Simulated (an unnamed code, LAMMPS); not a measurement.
# Liquid acetonitrile at 298 K (186 atoms): cheaper and dearer calculations compared

One fixed geometry of liquid acetonitrile at 298 K (186 atoms) is solved on a ladder of settings. A setting counts as converged where the r.m.s. difference of forces stays under 1 % of the r.m.s. force.

Calculated with the unnamed code; Kohn-Sham DFT, PBE+D3(BJ), PAW (set soft_2), plane waves.

**1. The starting structure**

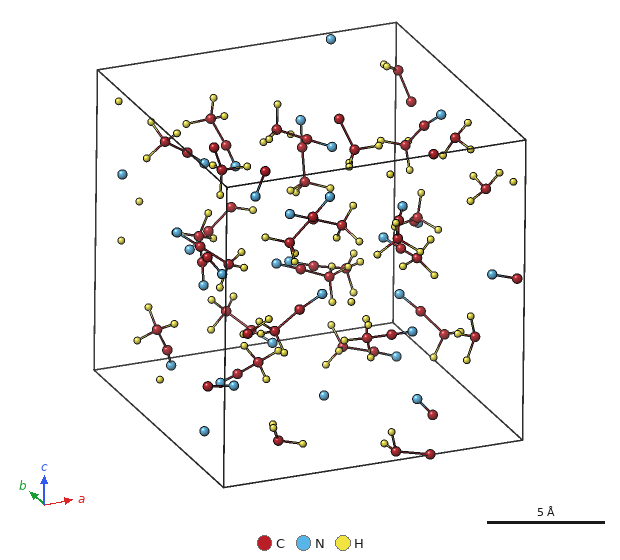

Start, viewed slightly off an axis; carbon red, nitrogen blue, hydrogen yellow. Bonds to atoms that aren't drawn are left out. Some periodic images of atoms are drawn too.

The cell holds 186 atoms: 62 C, 31 N and 93 H. Its edges and angles: a = 13.929 Å, b = 13.929 Å, c = 13.929 Å, α = 90.0°, β = 90.0°, γ = 90.0°. 31 acetonitrile placed at random, at 0.782 g/cm³; overlaps pushed apart, then 10 ps at 398 K with MMFF94 bonds, angles, torsions, charges and radii (Halgren, J. Comput. Chem. 17, 490 (1996)) in harmonic and 12-6 forms. Snapshot after 20 ps at 298 K and fixed volume. The starting density is a measured one.

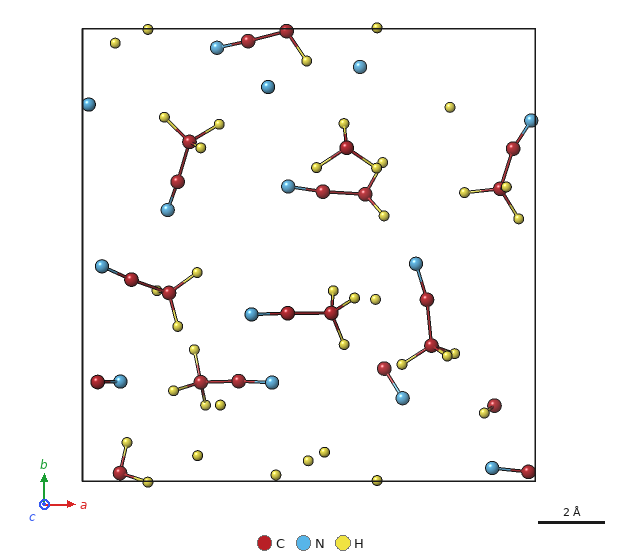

A slice 6 Å thick through the middle of the cell. Bonds to atoms that aren't drawn are left out.

What the set-up can't give: The network of contacts between molecules at the start is that of the classical potential that made the cell, and needn't be the one that DFT or experiment would give. Sampling is at Γ alone, for a cell whose shortest periodic width is 14 Å.

**2. How the cell was made**

A classical potential supplies the starting structure, since it reaches far longer times than DFT.

This step: classical MD, MMFF94 bonds, angles, torsions, charges and radii (Halgren, J. Comput. Chem. 17, 490 (1996)) in harmonic and 12-6 forms (LAMMPS 22 Jul 2025 - Update 4).

in.lmp

```
# liquid acetonitrile
units real
atom_style full
boundary p p p
bond_style harmonic
angle_style harmonic
dihedral_style opls
improper_style harmonic
special_bonds lj 0 0 0.5 coul 0 0 0.75
read_data data.lmp
neigh_modify delay 0 every 1 check yes one 4000
comm_modify cutoff 12.0
timestep 0.5
thermo_style custom step time temp pe press density
thermo_modify norm yes
# push overlapping molecules apart
pair_style soft 2.6
pair_coeff * * 0.0
variable a equal ramp(1,60)
fix ad all adapt 1 pair soft a * * v_a
velocity all create 398 466773 mom yes dist gaussian
fix lim all nve/limit 0.03
fix lan all langevin 398 398 50 466774 zero yes
thermo 1000
run 3000 post no
unfix ad
pair_style lj/cut/coul/long 9.0
pair_modify mix arithmetic tail yes
pair_coeff 1 1 0.0678 3.3680   # C
pair_coeff 2 2 0.0678 3.5530   # C
pair_coeff 3 3 0.0721 3.3270   # N
pair_coeff 4 4 0.0216 2.5400   # H
kspace_style pppm 1.0e-4
thermo 100
# [... 16 lines left out ...]
compute msd all msd com yes
thermo 5000
fix md all nvt temp 298 298 100
run 20000 post no
print "== T298: mean square displacement over the hold $(c_msd[4]:%.2f) A^2"
unfix md
uncompute msd
write_dump all custom T298.dump id type xs ys zs modify sort id
```

On the command line:

```
$ lmp -in in.lmp -log none -nocite
```

Numbers of over 12 decimals in the logs are rounded to 6 here.

Log:

```text
LAMMPS (22 Jul 2025 - Update 4)
Reading data file ...
  orthogonal box = (0 0 0) to (13.92888 13.92888 13.92888)
  186 atoms
  orthogonal box = (0 0 0) to (13.92888 13.92888 13.92888)
  155 bonds
  217 angles
   Step          Time           Temp          PotEng         Press         Density
         0   0              398            0.078350872    3022.2768      0.78200056
      1000   500            440.08618      0.89084313     418.92697      0.78200056
      2000   1000           408.41193      0.93687713     6120.5111      0.78200056
      3000   1500           432.18489      0.91522748     10591.353      0.78200056
[... 30 lines left out ...]
   Step          Time           Temp          PotEng         Press         Density
[... 4 lines left out ...]
   Step          Time           Temp          PotEng         Press         Density
[... 2 lines left out ...]
     25000   24000          280.67875     -0.57571042     3547.3854      0.78200056
     30000   29000          288.48989     -0.69434822     5958.7967      0.78200056
     35000   34000          280.02383     -0.63072235     4510.4253      0.78200056
     37000   36000          294.96765     -0.60305539     3132.9525      0.78200056
== T298: mean square displacement over the hold 31.04 A^2
```

The input also reads data.lmp (atoms, bonds and types; not printed here).

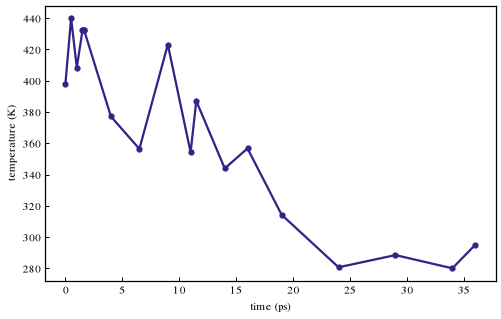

Temperature against time.

**3. Plane-wave single point**

This run is the reference for what follows, at a cutoff of 420 eV.

input.yaml

```yaml
crystal:
  lattice:
    - [13.92888, 0.0, 0.0]
    - [0.0, 13.92888, 0.0]
    - [0.0, 0.0, 13.92888]
  atoms:
    - { symbol: C, position: [0.58367, 0.7368, 0.63758] }
    - { symbol: C, position: [0.59574, 0.78765, 0.7309] }
    - { symbol: "N", position: [0.60287, 0.81706, 0.80883] }
    - { symbol: H, position: [0.57772, 0.79029, 0.58276] }
    - { symbol: H, position: [0.51703, 0.69295, 0.63661] }
    - { symbol: H, position: [0.64984, 0.69183, 0.62382] }
    - { symbol: C, position: [0.54977, 0.37185, 0.64125] }
    - { symbol: C, position: [0.45348, 0.37132, 0.67701] }
    - { symbol: "N", position: [0.37349, 0.36866, 0.70773] }
    - { symbol: H, position: [0.57809, 0.30205, 0.60995] }
    - { symbol: H, position: [0.60109, 0.40488, 0.68571] }
    - { symbol: H, position: [0.55402, 0.42089, 0.58011] }
    - { symbol: C, position: [0.26844, 0.12823, 0.72312] }
    - { symbol: C, position: [0.34318, 0.12367, 0.79904] }
    - { symbol: "N", position: [0.3961, 0.11585, 0.86069] }
    - { symbol: H, position: [0.1982, 0.15399, 0.7418] }
    - { symbol: H, position: [0.25443, 0.05669, 0.68996] }
    - { symbol: H, position: [0.30464, 0.16842, 0.66614] }
    - { symbol: C, position: [0.08321, 0.66728, 0.87786] }
    - { symbol: C, position: [0.16764, 0.68816, 0.82015] }
    - { symbol: "N", position: [0.23075, 0.70127, 0.76922] }
    - { symbol: H, position: [0.01767, 0.65609, 0.83714] }
    - { symbol: H, position: [0.062, 0.72622, 0.92376] }
    - { symbol: H, position: [0.09697, 0.60779, 0.92677] }
    - { symbol: C, position: [0.23626, 0.12428, 0.07052] }
    - { symbol: C, position: [0.17788, 0.11412, 0.98094] }
    - { symbol: "N", position: [0.14334, 0.10807, 0.90488] }
    - { symbol: H, position: [0.30821, 0.10028, 0.0578] }
    - { symbol: H, position: [0.20271, 0.08682, 0.13273] }
    - { symbol: H, position: [0.25083, 0.20026, 0.0932] }
    - { symbol: C, position: [0.38412, 0.87138, 0.18544] }
    - { symbol: C, position: [0.43408, 0.79056, 0.14638] }
    [... 148 atom lines left out ...]
    - { symbol: C, position: [0.5966, 0.04994, 0.71552] }
    - { symbol: C, position: [0.63923, 0.14164, 0.7335] }
    - { symbol: "N", position: [0.68232, 0.21218, 0.74613] }
    - { symbol: H, position: [0.57559, 0.01871, 0.7837] }
    - { symbol: H, position: [0.65077, 0.00171, 0.68195] }
    - { symbol: H, position: [0.53474, 0.06428, 0.66626] }
kpoints:
  mp_grid: { grid: [1, 1, 1] }
hamiltonian:
  xc: pbe
  dispersion: d3bj
scf:
  occupations: { method: fixed }
output:
  forces: true
  stress: true
  populations: true
  dos:
    method: { smearing: { sigma: 0.08 } }
    de: 0.1
    projected: { site_lists: { C: [C], H: [H], "N": ["N"] } }
  eigenvalues: true
  write_density: true
  write_potential: true
  volumetric_format: npy
  elf: true
```

On the command line:

```
$ dft run input.yaml --threads 4 --pin off --max-ram 8192MiB --backend cpu --events-out ev --progress --plain --runs-dir out
```

Log:

```text
Engine: dft, aarch64-unknown-linux-gnu
Pseudopotentials: kind: paw
Pseudopotential: C, paw, valence charge 4, recommended cutoff 420 eV (normal), C.paw
Pseudopotential: N, paw, valence charge 5, recommended cutoff 420 eV (normal), N.paw
Pseudopotential: H, paw, valence charge 1, recommended cutoff 420 eV (normal), H.paw
[... 5 lines on functional and potentials left out ...]
Crystal: 186 atoms, lattice volume = 2702.394 Å³
Basis set: ecut = 420 eV, 52635 PW (Γ), exchange–correlation on 192×192×192 points (8 copies of the dense FFT grid, shifted against one another)
Bands: 434, of which v1, the nominal top of the filled ones, is band 248 counted from 1 (247 counted from 0)
Symmetry: 1 space group operations
Space group: P1 (ITA 1), of the structure as read, at distance tolerance 1.4e-4 Å
k-points: 1
[... 7 lines on functional and potentials left out ...]
Initial density: superposition of atomic densities (neutral atoms: chi_scale 0, normalization atom), corrected by the library's trained network
Initial wavefunctions: pseudopotential atomic-orbital guess
Functional: x = pbe(κ = 0.804, μ = 0.219515), c = pbe(β = 0.066725)
SCF iter   1: F=—  HF=-28939.338671 eV  |F-HF|=—  |Δ(HF+E_count)|=         —  Δρ=3.42e-3  dr2=4.91e-1  ethr=1.77e-3  ⟨swp⟩=5.0  Hψ=1474  notcnv=0  defer=180
preconditioner: auto → Resta (q_TF=auto, 2.057 Å⁻¹)  ε∞=2.3  [insulator: Δε(μ)=6.098 eV  Ē_g=14.185 eV  n_scr=388 (ndim 8)  ℏωp=15.9 eV  f_vac=0.279  ε∞_Penn≈2.3]
SCF iter   2: F=—  HF=-28939.382411 eV  |F-HF|=—  |Δ(HF+E_count)|=   4.37e-2  Δρ=2.14e-3  dr2=1.62e-1  ethr=9.90e-5  ⟨swp⟩=2.0  Hψ=754  notcnv=0  defer=184
SCF iter   3: F=—  HF=-28939.386128 eV  |F-HF|=—  |Δ(HF+E_count)|=   3.72e-3  Δρ=1.05e-3  dr2=5.79e-2  ethr=3.28e-5  ⟨swp⟩=3.0  Hψ=506  notcnv=0  defer=184
SCF iter   4: F=—  HF=-28939.385607 eV  |F-HF|=—  |Δ(HF+E_count)|=   5.22e-4  Δρ=3.04e-4  dr2=4.37e-3  ethr=1.17e-5  ⟨swp⟩=4.0  Hψ=492  notcnv=0  defer=184
SCF iter   5: F=—  HF=-28939.384820 eV  |F-HF|=—  |Δ(HF+E_count)|=   7.86e-4  Δρ=2.40e-4  dr2=2.01e-3  ethr=8.81e-7  ⟨swp⟩=2.0  Hψ=746  notcnv=0  defer=184
SCF iter   6: F=—  HF=-28939.384470 eV  |F-HF|=—  |Δ(HF+E_count)|=   3.51e-4  Δρ=1.07e-4  dr2=3.75e-4  ethr=4.05e-7  ⟨swp⟩=2.0  Hψ=502  notcnv=0  defer=184
SCF iter   7: F=—  HF=-28939.384417 eV  |F-HF|=—  |Δ(HF+E_count)|=   5.23e-5  Δρ=2.87e-5  dr2=2.79e-5  ethr=7.55e-8  ⟨swp⟩=2.0  Hψ=502  notcnv=0  defer=184
SCF iter   8: F=—  HF=-28939.386857 eV  |F-HF|=—  |Δ(HF+E_count)|=   2.44e-3  Δρ=2.29e-5  dr2=1.79e-5  ethr=5.64e-9  ⟨swp⟩=2.0  Hψ=498  notcnv=0  defer=183
SCF iter   9: F=—  HF=-28939.386854 eV  |F-HF|=—  |Δ(HF+E_count)|=   3.49e-6  Δρ=5.09e-6  dr2=7.74e-7  ethr=3.61e-9  ⟨swp⟩=2.0  Hψ=497  notcnv=0  defer=183
SCF iter  10: F=—  HF=-28939.386854 eV  |F-HF|=—  |Δ(HF+E_count)|=   9.27e-8  Δρ=2.34e-6  dr2=1.91e-7  ethr=1.56e-10  ⟨swp⟩=2.0  Hψ=499  notcnv=0  defer=183
SCF iter  11: F=-28939.386854 eV  HF=-28939.386854 eV  |F-HF|=8.07e-8  |Δ(HF+E_count)|=   9.66e-9  Δρ=1.71e-6  dr2=9.81e-8  ethr=2.02e-11  ⟨swp⟩=20.0  Hψ=4276  notcnv=0
SCF 1 converged in 11 iterations: F = -28939.386854 eV  dr2 = 9.81e-8
  greatest PAW one-centre occupation: 0.844 electrons in one spin orbital (limit 2), on the N atom at site 128 (counted from 0), in its partial waves of l = 0
WARN: The input density's exchange-correlation potential varies sharply where the density is thin. Do not read a vacuum level from v_tot or v_xc, or from such a field of the output density. On a cell that repeats whose density bears no net charge and no dipole along the vacuum's axis use v_es (v_loc + v_h of the components); [...]
SCF converged after 11 iterations
Free energy (F): -28939.386854 eV
Harris-Foulkes:  -28939.386854 eV  (|F-HF|=8.07e-8)
Internal energy: -28939.386854 eV  (E = F + TS)
E sigma→0 (E₀):  -28939.386854 eV
Fermi energy:    -3.603533 eV
--- Per-component energies (eV) ---
  E_band       = -4368.278631
  E_kinetic    = 10761.557415
  E_local      = -32910.910772  (includes V_loc(G=0)·N_el)
  E_nonlocal   = 3350.214258
  E_hartree    = 11253.089525
  E_xc         = -5577.298988
  E_vxc        = -6987.870110  (∫ρ·V_xc dr)
  E_paw        = -10163.062383  (= ΣΔE_a)
  E_vpaw       = -1087.326796  (= ΣTr[D̂ρ^β])
  E_aug_tail   = -0.121467  (compensation charges beyond the density's cutoff)
  E_ewald      = -5644.603874
  E_disp       = -8.250568  (pairwise vdW)
  E_smearing   = -0.000000  (= −TS)
  E_closure    = 0.000000  (closes the sum)
  Σ components = -28939.386854   (vs F -28939.386854, Δ=0.00e0)
--- Forces (eV/Å), atoms counted from 1 ---
  atom   1  C      0.83286306    -0.35670041     1.15011294
  atom   2  C     -0.25679789    -1.08865703    -0.29539265
  atom   3  N      0.08321200     0.19510516    -0.29743298
  atom   4  H     -0.10839953     0.51209848    -0.77029334
  atom   5  H      0.50615900     0.23599943     0.13432447
  atom   6  H     -0.89593324     0.38913809     0.18285545
  atom   7  C      0.14081404    -0.74259073    -2.31718823
  atom   8  C     -3.08966900    -0.51529772     1.42150626
  atom   9  N      2.94125663     0.16432980    -1.08976050
  atom  10  H     -0.78080953     0.77427224     0.89797918
  atom  11  H      0.93461978     0.28957518     1.55457453
  atom  12  H     -0.37578516     0.19243556    -0.43835729
  atom  13  C      1.83967820    -0.97910006    -0.59440598
  atom  14  C     -3.55004208    -0.07572990    -2.46313777
[...]
atom 185  H     -0.41254424     0.30855885     0.06721443
  atom 186  H      0.35092045    -0.63195548     0.50003508
  max |Σ_I F_I| component: 1.13e-4 eV/Å
--- Stress (GPa, compression-positive) ---
        0.242037      -0.216649      -0.499839
       -0.216649       0.495589       0.309258
       -0.499839       0.309258      -0.154957
  P = ⅓ Tr σ = 0.1942 GPa (1.942 kbar)
--- Band table (eV) ---
  k-point 0: bands = ["-19.3462", "-19.2733", "-19.1831", "-19.1425", [... 418 levels ...], "7.9415", "7.9598", "7.9843", "8.0048", "8.0269", "8.0601", "8.0776", "8.0915", "8.1127", "8.1741", "8.2019", "8.2110"]
--- Löwdin populations: 186 sites ---
  site symbol       q [e]
     0      C      4.4699
     1      C      3.7757
     2      N      5.2277
[...]
185      H      0.7665
  spilling = 0.016055 (of n_electrons = 496.000000)
```

Elapsed: 90 s, on 4 threads of Arm Neoverse N1, shared host; peak memory 3.3 GiB; 5.8 min of CPU time.

In the SCF lines HF is the Harris–Foulkes energy and dr2 the Hartree energy of the density residual, in eV; the loop may stop once dr2 is under the threshold and the program's other checks hold. Hψ counts applications of the Hamiltonian.

The program notes that the exchange-correlation potential is rough where the density is thin.

Read from the output:

- free energy: -28939.3869 eV
- free energy per atom: -155.5881 eV/atom
- SCF cycles: 11
- pressure: 0.1942 GPa
- r.m.s. force component: 0.9816 eV/Å
- longest force: 4.493 eV/Å
- Fermi energy: -3.604 eV
- gap (highest filled to lowest empty level): 5.851 eV
- spilling of the projection: 0.01605

The r.m.s. force component of 0.98 eV/Å and the pressure of 0.19 GPa set the scale for the differences below.

(Part 1 of 4 ends here.)

[Logs are printed without paths, hosts, clocks, repeated set-up lines and the standing remarks that a program may print on its own settings, such as how far it seeks lower states.]

[Hosts, paths, dates, database ids (printed as entryN), source tags and the programs' standing remarks are cut or masked in the printed files.]

[The MMFF94 radii named for the starting cell were scaled by 0.96; in molecules described by MMFF94, hydrogen bound to N, O or S took a small fixed 12-6 site in their place.]
